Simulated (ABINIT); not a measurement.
AlP (F-43m): refractive index against wavelength

The refractive index of AlP (F-43m) below the direct gap (3.33 eV on the mesh) is read from one computed spectrum, n = √(Re ε).

The structure is cubic, space group F-43m (No. 216). Conventional cell: a = 5.451 Å, b = 5.451 Å, c = 5.451 Å, α = 90.00°, β = 90.00°, γ = 90.00°. P on site c has 4 Al at 2.36 Å as nearest neighbours. Al on site a has 4 P at 2.36 Å as nearest neighbours.

Method: ABINIT 10.8.3, PBE, independent particles, k-mesh 11×11×11, Lorentzian half width 0.05 eV.

Launch of the response step: `optic optic.abi`. The run took 30 s, its band step included, on 4 threads of AMD EPYC 7B13 (Zen 3), with other jobs on the host.

```
wavelength (nm)  photon energy E (eV)       n
           1550                 0.800  2.9913
           1310                 0.946  3.0064
           1064                 1.165  3.0345
            850                 1.459  3.0840
            700                 1.771  3.1543
            633                 1.959  3.2072
            532                 2.331       ?
```

In the single-oscillator model n² − 1 = E₀E_d/(E₀² − E²), so 1/(n² − 1) = E₀/E_d − E²/(E₀E_d) is linear in E².

Working, on the rows shown:

| x = E² (eV²) | y = 1/(n² − 1) |
| --- | --- |
| 0.639837 | 0.12582 |
| 0.895757 | 0.124402 |
| 1.35784 | 0.12183 |
| 2.12762 | 0.117494 |
| 3.13716 | 0.111737 |
| 3.83641 | 0.107687 |

Means: x̄ = 1.9991, ȳ = 0.11816. Σ(x − x̄)(y − ȳ) = -0.04629, Σ(x − x̄)² = 8.164. Slope = -0.04629 / 8.164 = -0.00567; intercept = ȳ − slope · x̄ = 0.1295. Turned back into n, the line misses the rows shown by at most 0.00076.

Problem. Fill in the last column of the withheld row.

Solution. At x = 5.4314 the line gives y = 0.0987, that is 3.3364. The run gave 3.3439, so the extrapolation is off by 0.0075, 2 % of the range in the table.

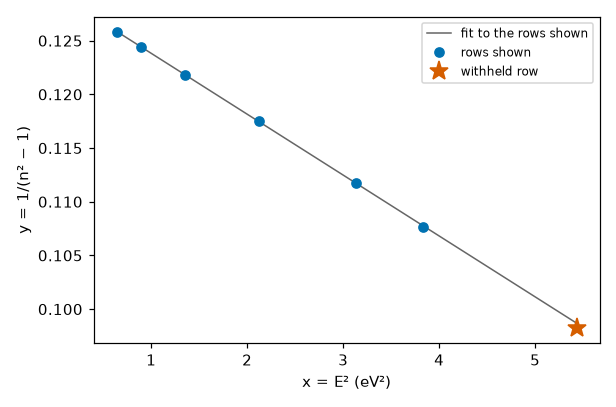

Refitted with all rows, the slope is -0.005748 and the intercept 0.12962. These give E₀ = √(intercept/−slope) = 4.75 eV and E_d = E₀/intercept = 36.6 eV; E₀ is 1.4 times the direct gap. The electronic limit at long wavelengths, without lattice vibrations, is n = √(1 + 1/intercept) = 2.952. The cell comes from an older database entry, whose edges can be off by a per cent or so. Excitons are left out and so are local fields; PBE gaps are as a rule too small. The values come from a sum over the points of one k-mesh and carry its error, which grows as the direct gap shrinks.

[Logs are printed without paths, hosts, clocks, repeated set-up lines and the standing remarks that a program may print on its own settings, such as how far it seeks lower states.]
